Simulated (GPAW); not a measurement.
# CsBr (Pm-3m): changed settings of a GW run in GPAW, part 2 of 2

A base run on CsBr (Pm-3m), then changed inputs.

GPAW 26.7.0; LDA and many-body steps on it, plane waves. Known limits of the many-body steps: not at the basis limit; no spin-orbit coupling.

So far. Step 3 (Fit frequency of the plasmon pole): Against G0W0 in GPAW (4×4×4 mesh, 127 bands, screening to 80 eV, Godby-Needs plasmon pole), the gap moves by +0.038 eV. Step 5 (Treatment of q = 0): Against G0W0 in GPAW (4×4×4 mesh, 127 bands, screening to 80 eV, Godby-Needs plasmon pole), the gap moves by +0.070 eV.

The database entry behind the starting cell differs from later determinations by our own check (0.1 to 0.3 % short, probably kX units), so it need not match the best structure at ambient conditions.

### 7. Response cutoff of 2 eV

Level of this step: G0W0 on LDA, plane waves, PAW (GPAW).

File run.py:

```python
import json
import numpy as np
from gpaw.mpi import world
from gpaw.response.g0w0 import G0W0

gw = G0W0('full.gpw',
    filename='gw',
    kpts=[0],
    bands=(6, 10),
    ecut=2,
    nbands=28,
    integrate_gamma='WS',
    ppa=True)
gw.calculate()
res = {mode: {k: v for k, v in r.items() if k != 'sigma_eskwn'}
       for mode, r in gw.all_results.items()}

if world.rank == 0:
    with open('result.json', 'w') as f:
        json.dump(res, f, default=lambda x: x.tolist())
```

The run is started by

```sh
$ mpirun -n 4 gpaw python run.py
```

Numbers of over 12 decimals in the logs are rounded to 6 here.

The log of the run:

```text
Using integrator: PointIntegrator
FrequencyGridDescriptor(from 0.000+0.000j to 0.000+27.211j eV, 2 points)
Nonperiodic BCs:  [False False False]
Using integrator: PointIntegrator
FrequencyGridDescriptor(from 0.000+0.000j to 0.000+27.211j eV, 2 points)
Nonperiodic BCs:  [False False False]
  ___  _ _ _
 |   || | | |
 | | || | | |
 |__ ||_____|
 |___|

BZ k-points: Symmetries present (total): 48

  [... matrices ...]
64 k-points: 4 x 4 x 4 Monkhorst-Pack grid + [1/8,1/8,1/8]
10 k-points in the irreducible part of the Brillouin zone
       k-points in crystal coordinates                weights
   0:     0.00000000    0.00000000    0.00000000          1/64
   1:     0.25000000    0.00000000    0.00000000          6/64
   2:     0.25000000    0.25000000    0.00000000         12/64
[...]
8:     0.50000000    0.50000000    0.25000000          6/64
   9:     0.50000000    0.50000000    0.50000000          1/64

Distributing spins, k-points and bands (1 x 1 x 4) over 4 processes
Number of blocks: 1

Quasi particle states:
k-points (IBZ indices): [0]
Band range: (6, 10)
  [... matrices ...]
Computational parameters:
Plane wave cut-off: 2 eV
Number of bands: 28
Coulomb cutoff: None
Broadening: 0.1 eV

fxc modes: GW
Kernel: RPA
Using Godby-Needs plasmon-pole approximation:
  Fitting energy: i*E0, E0 = 1.000 Hartree
Summing all q:

Calculating screened Coulomb potential
No Coulomb truncation
FrequencyGridDescriptor(from 0.000+0.000j to 0.000+27.211j eV, 2 points)
Removing empty qpoint cache files...

Calculating chi0 body with:
    Ground state adapter containing:
    Number of spins: 1
    Number of kpoints: 64
    Number of irreducible kpoints: 10
    Number of completely occupied states: 8
    Number of partially occupied states: 8
    Occupied states memory: 1.130493 M / cpu

    Linear response parametrization:
    q_c: [0.0, 0.0, 0.0]
    Number of frequency points: 2
    Planewave cutoff: 2.0
    Number of bands: 28
    Number of planewaves: 1
    Broadening (eta): 1e-06
    comm.size: 4
    kncomm.size: 4
    blockcomm.size: 1

    Memory estimate of potentially large arrays:
        chi0_wGG: 3.0517578125e-05 M / cpu
Integrating chi0 body.

Symmetries of q_c:
    Direct symmetries (Uq -> q): 48
    Indirect symmetries (TUq -> q): 0
In total 48 allowed symmetries.

  [... matrices ...]
10 groups of equivalent kpoints. 84.375% reduction.

Integral kind: response function
Integrating chi0 head and wings.

Symmetries of q_c:
    Direct symmetries (Uq -> q): 48
    Indirect symmetries (TUq -> q): 0
In total 48 allowed symmetries.

  [... matrices ...]
10 groups of equivalent kpoints. 84.375% reduction.

Integral kind: response function wings

Calculating chi0 body with:
    Ground state adapter containing:
    Number of spins: 1
    Number of kpoints: 64
    Number of irreducible kpoints: 10
    Number of completely occupied states: 8
    Number of partially occupied states: 8
    Occupied states memory: 1.130493 M / cpu

    Linear response parametrization:
    q_c: [0.25, 0.0, 0.0]
    Number of frequency points: 2
    Planewave cutoff: 2.0
    Number of bands: 28
    Number of planewaves: 1
    Broadening (eta): 1e-06
    comm.size: 4
    kncomm.size: 4
    blockcomm.size: 1

    Memory estimate of potentially large arrays:
        chi0_wGG: 3.0517578125e-05 M / cpu
Integrating chi0 body.

Symmetries of q_c:
    Direct symmetries (Uq -> q): 8
    Indirect symmetries (TUq -> q): 0
In total 8 allowed symmetries.

  [... matrices ...]
24 groups of equivalent kpoints. 62.5% reduction.

Integral kind: response function

[... 3 further calls ...]

--- the script ended with ---
ValueError: zero-size array to reduction operation maximum which has no identity
```

The job ended after 14 s (4 MPI ranks of Arm Neoverse V2, shared host; peak memory 0.9 GiB).

The run stopped with an error after 14 s.

The program's words: ValueError: zero-size array to reduction operation maximum which has no identity

The fault put into this input: response cutoff of 2 eV.

### 8. Correction for sheets without truncation

run.py: that of step 7 with these lines changed.

```diff
@@ -9,6 +9,7 @@
     bands=(6, 10),
-    ecut=2,
-    nbands=28,
-    integrate_gamma='WS',
-    ppa=True)
+    ecut=80,
+    nbands=127,
+    integrate_gamma='sphere',
+    ppa=True,
+    q0_correction=True)
 gw.calculate()
```

The run is started by

```sh
$ mpirun -n 4 gpaw python run.py
```

The log of the run:

```text
Using integrator: PointIntegrator
FrequencyGridDescriptor(from 0.000+0.000j to 0.000+27.211j eV, 2 points)
Nonperiodic BCs:  [False False False]
Using integrator: PointIntegrator
FrequencyGridDescriptor(from 0.000+0.000j to 0.000+27.211j eV, 2 points)
Nonperiodic BCs:  [False False False]

--- the script ended with ---
AssertionError
```

Run time: 12 s. Hardware: 4 MPI ranks; peak memory 0.55 GiB.

The run stopped with an error after 12 s.

The fault put into this input: correction for sheets without truncation.

### 9. The runs together

Times are wall times on 4 MPI ranks of Arm Neoverse V2, shared host, good to a factor of about two.

```
                              run   mesh  bands  screening cutoff (eV)  DFT gap (eV)  gap on the mesh (eV)  direct (eV)   time
                             base  4×4×4    127                     80         4.136                 6.442        6.442   20 s
fit frequency of the plasmon pole  4×4×4    127                     80         4.136                 6.479        6.479   20 s
                      fewer bands  4×4×4     12                     80         4.136                 7.612        7.612  5.6 s
               treatment of q = 0  4×4×4    127                     80         4.136                 6.511        6.511   20 s
              low response cutoff  4×4×4    127                     30         4.136                 6.149        6.149   17 s
```

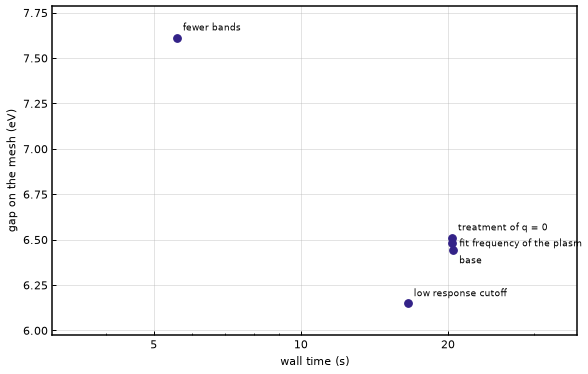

Result against wall time.

### 10. Outcome

```yaml
base: 6.442 eV
fit_frequency_of_the_plasmon_pole: 6.479 eV
fewer_bands: 7.612 eV
treatment_of_q_0: 6.511 eV
low_response_cutoff: 6.149 eV
known_limits: not at the basis limit; no spin-orbit coupling
```

**Reading.** Fit frequency of the plasmon pole: +0.038 eV against base (keys changed: E0). Fewer bands: +1.171 eV against base (keys changed: nbands). Treatment of q = 0: +0.070 eV against base (keys changed: integrate_gamma). Low response cutoff: −0.293 eV against base (keys changed: ecut_chi). Bands and cutoff are finite, so the gap is not at the basis limit. The miss can reach some tenths of an eV and take either sign; the mesh is an error of its own. These stock PAW sets were not made for GW; the filled d or f shell of Br lies in the frozen core, which bears on start and correction. In the G0W0 runs levels were corrected at 1 k point alone, so a gap called «on the mesh» is the least over those, and an edge elsewhere would be missed. The many-body steps are scalar-relativistic: spin-orbit coupling is not in them.

[Paths, hosts, dates, memory and timing lines, banners, echoed tables and standing remarks are left out of the program output.]

[Logs are printed without paths, hosts, clocks, repeated set-up lines and the standing remarks that a program may print on its own settings, such as how far it seeks lower states.]

[Runs of the session that timed out or met a known fault of the program may be left out.]

[Hosts, paths, dates, database ids (printed as entryN), source tags and the programs' standing remarks are cut or masked in the printed files.]
